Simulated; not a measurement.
# Cl_i (4-fold void) in ThCl4 (I4_1/amd), charge +1, part 2 of 2

How does the lattice of ThCl4 (I4_1/amd) respond to Cl_i (4-fold void) at charge +1, and which states lie at the filling edge? The model is a cell of 40 host atoms with 1 Cl put in.

Plane-wave PAW DFT, PBEsol; relaxation and single points of a defect supercell at fixed charge in a uniform background.

So far: The structure; Geometry, PBEsol.

### Step 2. Geometry, PBEsol (continued)

Level of this step: plane-wave PAW DFT, PBEsol; relaxation of all atoms of a defect supercell at fixed charge in a uniform background.

The steps of the relaxation:

```tsv
step	energy less that of the first step (eV)	largest force component (eV/Å)
1	0.0000	2.7432
2	-1.7379	1.2925
3	-2.3195	0.4267
4	-2.4700	0.2821
5	-2.5931	0.4413
6	-2.7832	0.4620
7	-2.9017	0.4318
8	-2.8915	0.3969
9	-2.9773	0.1805
10	-3.0170	0.1192
11	-3.0382	0.0483
12	-3.0300	0.1290
13	-3.0414	0.0051
```

Relaxation steps 8, 12 were tried and not accepted.

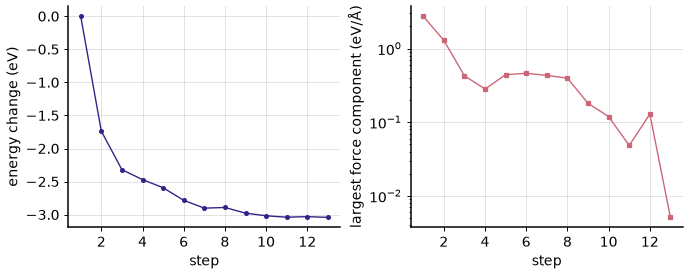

Energy and largest force along the relaxation.

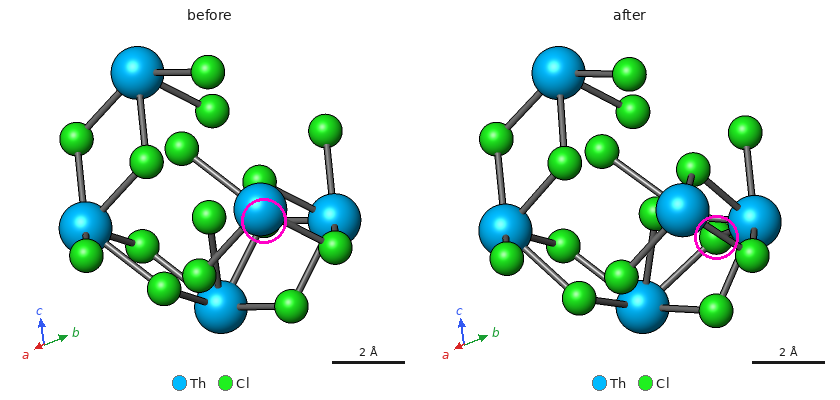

Before and after: the atoms that start within 5 Å of the centre. Cl37, which moves most, is ringed if it is among them.

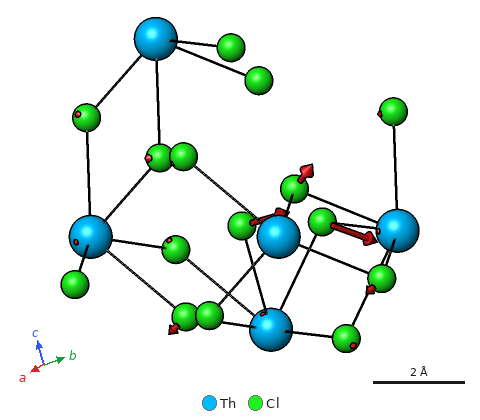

Displacements in the relaxation from the typed sites near the centre, exaggerated, the mean shift taken out; the longest in the cell stands for 1.16 Å.

The atoms that moved most (Å, from the sites as typed, ahead of the random displacement, the mean shift of all atoms taken out):

```tsv
atom	dx	dy	dz	length
Cl37	-0.032	-1.153	0.084	1.156
Cl41	0.338	-0.895	-0.277	0.996
Cl10	0.541	0.083	0.141	0.565
Cl33	0.394	0.024	0.094	0.406
Cl27	-0.282	0.058	-0.015	0.288
Cl22	-0.247	0.049	-0.025	0.253
Cl23	-0.243	0.039	-0.030	0.248
Cl38	0.047	0.216	0.063	0.230
```

The largest force component ends at 0.0051 eV/Å, within the tolerance of 0.03 eV/Å. The energy fell by 3.04 eV, counted from the randomly displaced start.

Neighbours of Cl41 at the end:

```tsv
atom	distance (Å)
Cl37	2.550
Th2	2.914
Th6	2.937
Cl10	3.074
Cl18	3.158
Cl30	3.273
Cl27	3.294
Cl21	3.360
Cl34	3.380
Cl16	3.388
```

### Step 3. Single point on the relaxed structure

This run also reports how far each state near the gap is spread, and the spin density at the nuclei.

qp1_M2.point/input.yaml reads:

```yaml
crystal:
  checkpoint: "../qp1_M2.relax.run"
  host: checkpoint
total_charge: 1
basis:
  ecutwfc: 420
  xc_grid: 2
hamiltonian:
  xc: pbesol
kpoints:
  mp_grid: { grid: [1, 1, 1] }
magnetization:
  spin_polarized: true
  initial_magnetization: 2
  spin_locking: { lock_magnetization: hard }
scf:
  occupations: { method: fermi_dirac, width: 0.01 }
  max_iter: 60
output:
  forces: true
  eigenvalues: true
  charged_corrections:
    epsilon: [4.06, 4.06, 3.65]
    static_epsilon: [11.69, 11.69, 6.61]
    defect_position: [0.375, 0.875, 0.395513]
  eigenstates: { localisation: true }
  populations: true
  efg: {}
checkpoint:
  read: "../qp1_M2.relax.run"
  write: "../qp1_M2.point.run"
  compress: false
  write_wavefunctions: false
  write_every: 100000
```

Command:

```
$ dft run input.yaml --threads 4 --pin off --max-ram 7536MiB --backend cpu --events-out ev --progress --plain --runs-dir out
```

Numbers of over 12 decimals in the logs are rounded to 6 here.

The program printed:

```text
[...]
crystal.checkpoint: the structure is that of <dir>, a `relax` run, at its step 13: its result, under pbesol at a charge of 1 e; 41 atoms read, 0 with a starting moment; crystal.structure_sha256 for this input is
Th: projections on atomic orbitals take those of the free atom [Xe 4f14 5d10] 5f0 6s2 6p6 6d2 7s2, of charge +0.00 (hamiltonian.pseudopotentials.projection_atoms); [...]
Th: output.efg is read without spin–orbit coupling, which moves field gradients at and beside such atoms by some per cent and up to a factor of two; PAW files take it under magnetization.noncollinear and magnetization.spin_orbit
[...]
Crystal: 41 atoms, lattice volume = 1070.020 Å³
Basis set: ecut = 420 eV, 20853 PW (Γ), exchange–correlation on 160×160×160 points (8 copies of the dense FFT grid, shifted against one another)
Bands: 205, of which v1, the nominal top of the filled ones, is band 163 counted from 1 (162 counted from 0)
Symmetry: 1 space group operations
[...]
k-points: 1
[...]
Stability of the state it starts from, as read at its close in the collinear treatment: not read negative (Ritz values of 1 − χ₀K, real part plus size of imaginary part, from 0.96 to 1.0, by its mixing steps under no symmetry); [...]
Starting moments: Σ|m| = 2 μB on 41 of 41 sites; this step starts from the density that it was given
[...]
iter 1 solved again at ethr=1.76e-12 eV; its pass at ethr=3.10e-3 eV (dr2=5.74e-9 eV) is discarded
[...]
SCF iter   2: F=-139545.641213 eV  HF=-139545.641213 eV  |F-HF|=3.09e-9  |Δ(HF+E_count)|=   1.28e-9  Δρ=2.01e-7 (↑1.63e-7 ↓2.01e-7)  dr2=2.64e-9  dr2_m=3.83e-11  M=2.000 μB ∫|m|=2.157 μB  ethr=1.74e-12  ⟨swp⟩=2.0  Hψ=626  notcnv=0
SCF 1 converged in 2 iterations: F = -139545.641213 eV  dr2 = 2.64e-9
[...]
SCF converged after 2 iterations
Magnetization: 2.0000 μB (164.0000 up, 162.0000 down)
Absolute magnetization: 2.1582 μB (∫|ρ↑−ρ↓|, with the PAW one-centre terms)
[...]
Per-site moments (μB) at R_I (Å): [(-0.0014677, 1.116230), (-0.00269331, 1.128818), (-0.0012678, 1.118211), [... 38 left out ...]
Free energy (F): -139545.641213 eV
[...]
Internal energy: -139545.641212 eV  (E = F + TS)
E sigma→0 (E₀):  -139545.641213 eV
Entropy (-TS):   -0.000001 eV (-0.000 meV/atom)
Fermi energy:    4.463733 (↑ 6.308736, ↓ 4.282503) eV
[...]
--- Forces (eV/Å), atoms counted from 1 ---
  atom   1  Th     0.00031264    -0.00250765     0.00323362
  atom   2  Th     0.00204323     0.00049592    -0.00095110
  [... 3 atoms left out ...]
  atom   6  Th     0.00014151     0.00246882     0.00023284
  atom   7  Th    -0.00412372    -0.00265376    -0.00176052
  [... 2 atoms left out ...]
  atom  10  Cl    -0.00088997     0.00057028    -0.00001495
  [... 7 atoms left out ...]
  atom  18  Cl    -0.00064396    -0.00254366    -0.00242784
  [... 8 atoms left out ...]
  atom  27  Cl     0.00301543     0.00379886    -0.00203264
  [... 2 atoms left out ...]
  atom  30  Cl    -0.00255331     0.00472565    -0.00001586
  [... 3 atoms left out ...]
  atom  34  Cl    -0.00262286     0.00237708    -0.00118625
  [... 2 atoms left out ...]
  atom  37  Cl    -0.00153821    -0.00234522    -0.00030970
  [... 3 atoms left out ...]
  atom  41  Cl    -0.00327670    -0.00200569    -0.00157088
  max |Σ_I F_I| component: 7.40e-6 eV/Å
--- PAW observables at the nuclei: V_zz in 10²¹ V/m², potentials from the cell's mean, atoms counted from 1 ---
  [... 2 lines on atoms farther from the defect left out ...]
  atom   2  Th V_zz =   +16.904890   η = 0.9403   by run symmetry: allowed
            electrostatic potential = -20408.883998 V   contact ρ = 31035252.314910 e/Å³   contact ρ_s (e/Å³): all electrons -0.508800, valence -0.553556
  [... 6 lines on atoms farther from the defect left out ...]
  atom   6  Th V_zz =   +17.304412   η = 0.6923   by run symmetry: allowed
[...]
atom   7  Th V_zz =   +14.269818   η = 0.2075   by run symmetry: allowed
[...]
atom  10  Cl V_zz =    +5.749421   η = 0.6517   by run symmetry: allowed
[...]
atom  18  Cl V_zz =    +4.814220   η = 0.3606   by run symmetry: allowed
[...]
atom  27  Cl V_zz =    +5.614993   η = 0.9024   by run symmetry: allowed
[...]
atom  30  Cl V_zz =    +5.443604   η = 0.7897   by run symmetry: allowed
[...]
atom  34  Cl V_zz =    +5.305268   η = 0.6589   by run symmetry: allowed
[...]
atom  37  Cl V_zz =   +17.051566   η = 0.4358   by run symmetry: allowed
[...]
atom  41  Cl V_zz =   +16.471860   η = 0.4686   by run symmetry: allowed
[...]
F Makov-Payne    = n/a  (the rows are of the electrons' constant alone; dft place-levels tells what screens the charge)
[...]
--- Band table (eV) ---
[...]
--- Löwdin populations: 41 sites ---
  site symbol       q [e]    m [muB]
     0     Th     11.2048    -0.0067
     1     Th     11.2272    -0.0145
  [... 3 atoms left out ...]
     5     Th     11.2202    -0.0123
     6     Th     11.2039    -0.0064
  [... 2 atoms left out ...]
     9     Cl      7.1278     0.0490
  [... 7 atoms left out ...]
    17     Cl      7.1426     0.0636
  [... 8 atoms left out ...]
    26     Cl      7.1408     0.0392
  [... 2 atoms left out ...]
    29     Cl      7.1382     0.0195
  [... 3 atoms left out ...]
    33     Cl      7.1467     0.0299
  [... 2 atoms left out ...]
    36     Cl      7.0129     0.4492
  [... 3 atoms left out ...]
    40     Cl      7.0121     0.4300
  spilling = 0.003260 (of n_electrons = 326.000000)
```

Elapsed: 17 s, on 4 threads of Arm Neoverse V1, shared host; peak memory 1.6 GiB.

From eigenstates.tsv, first k-point; energies on the run's zero. The participation number counts the atoms that a state is spread over, of 41; bands count from 0.

```tsv
spin	band	energy (eV)	occupation	participation	largest share on	share
down	156	3.955	1.00	28.3	Cl27	0.06
down	157	3.975	1.00	21.4	Cl26	0.10
down	158	4.041	1.00	24.5	Cl32	0.08
down	159	4.074	1.00	30.7	Cl13	0.05
down	160	4.091	1.00	25.4	Cl27	0.08
down	161	4.157	1.00	17.9	Cl10	0.09
down	162	4.409	0.00	32.4	Cl39	0.04
down	163	5.224	0.00	3.1	Cl37	0.40
down	164	8.101	0.00	6.9	Th6	0.25
down	165	8.136	0.00	8.4	Th2	0.20
down	166	8.141	0.00	6.7	Th2	0.32
up	158	4.002	1.00	21.5	Cl32	0.10
up	159	4.043	1.00	31.4	Cl13	0.05
up	160	4.060	1.00	26.0	Cl27	0.07
up	161	4.119	1.00	19.4	Cl10	0.08
up	162	4.336	1.00	32.4	Cl39	0.04
up	163	4.519	1.00	4.0	Cl37	0.34
up	164	8.099	0.00	6.9	Th6	0.26
up	165	8.134	0.00	8.2	Th2	0.22
up	166	8.140	0.00	7.0	Th2	0.31
up	167	8.146	0.00	8.9	Th6	0.21
up	168	8.166	0.00	8.6	Th2	0.23
```

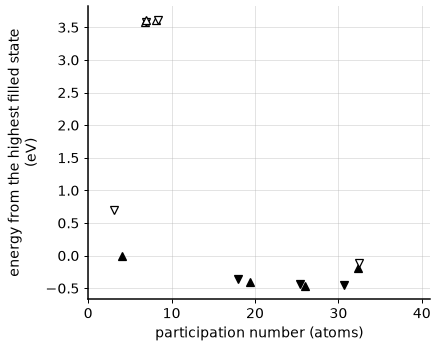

States next to the filling edge at the first k-point: energy against spread. Filled marks are occupied, open marks empty; triangles up and down are the spins.

Under PBEsol at the zone centre alone, the highest filled state is spin up, spread over 4 of 41 atoms, and the lowest empty one, 0.11 eV below it, is spin down, spread over 32 of 41 atoms.

Löwdin populations of the atoms near the centre, and their excess over far atoms of the same element, which can also hold differences between inequivalent host sites (the log counts sites from 0):

```tsv
atom	distance from the centre (Å)	electrons	excess
Cl41	1.00	7.012	-0.122
Cl18	2.49	7.143	0.008
Cl27	2.65	7.141	0.007
Cl10	2.91	7.128	-0.006
Th2	3.16	11.227	0.029
Cl34	3.39	7.147	0.013
Th6	3.44	11.220	0.022
Cl30	3.48	7.138	0.004
```

The largest moments in the atoms' spheres: Cl37 0.38, Cl41 0.36, Cl20 0.07, Cl18 0.06, Cl10 0.05, Cl33 0.04 μB.

Isotropic hyperfine couplings from the contact spin densities (Fermi contact term with core polarisation, no dipolar part), the largest:

```tsv
atom	isotope	distance from the centre (Å)	contact spin density (e/Å³)	A (MHz)
Cl41	35Cl	1.00	0.370	12.0
Cl37	35Cl	3.49	0.366	11.9
Cl20	35Cl	6.54	0.177	5.7
Th2	229Th	3.16	-0.509	-5.4
Th6	229Th	3.44	-0.440	-4.7
Cl18	35Cl	2.49	0.118	3.8
Th5	229Th	6.40	-0.252	-2.7
Th7	229Th	3.59	-0.238	-2.5
Th3	229Th	4.67	-0.237	-2.5
Th4	229Th	6.52	-0.235	-2.5
```

### Step 4. Summary of results

- charge: +1
- total moment: 2.00 μB, locked in the input
- energy over the lowest state of this charge, uncorrected: 0.91 eV
- energy gained in the first finished relaxation of this state as set up: 3.04 eV, from the start as set up
- largest displacement from the places given at the start: 1.16 Å
- neighbours of Cl41: Cl 2.55, Th 2.91, Th 2.94, Cl 3.07, Cl 3.16, Cl 3.27, Cl 3.29 Å
- highest filled state at the first k-point: spin up, spread over 4 of 41 atoms
- lowest empty state at the first k-point: 0.11 eV below it, spin down, spread over 32 of 41 atoms
- largest moment in an atom's sphere: 0.38 μB on Cl37; 1 other comes within a tenth of that

What this shows: At charge +1 the cell relaxes by 3.04 eV from its start (a figure that depends in part on that start) in its first finished relaxation; after the last one (PBEsol) atoms stand up to 1.16 Å from the places given at the start; at the first k-point the highest filled state is spread over 4 of 41 atoms and the lowest empty one lies 0.11 eV below it. Another run of this charge, with another spin or start, lies 0.91 eV lower under PBEsol at the zone centre alone, so this is not the ground state. The energy fell by 3.041 eV from the randomly displaced start; against the sites as typed, Cl37 ends farthest off, by 1.16 Å, once the mean shift is taken out. Cl41 ends 1.00 Å from where it was put, so the defect's name tells the start alone. Keep in mind: sampling at the zone centre alone can move energies of charged and open-shell states by tenths of an eV or more in cells of this size; PBEsol makes the gap too small and tends to spread out bound carriers; spin–orbit coupling, which can matter with heavy atoms, is left out.

[Logs are printed without paths, hosts, clocks, repeated set-up lines and the standing remarks that a program may print on its own settings, such as how far it seeks lower states.]

[Hosts, paths, dates, database ids (printed as entryN), source tags and the programs' standing remarks are cut or masked in the printed files.]

[A defect's name tells the site on which it was built; relaxed atoms can leave that site.]

[For some hosts the program warned that the k-mesh of the response run may be too coarse for force constants and the static dielectric constant; such warnings are not shown here.]
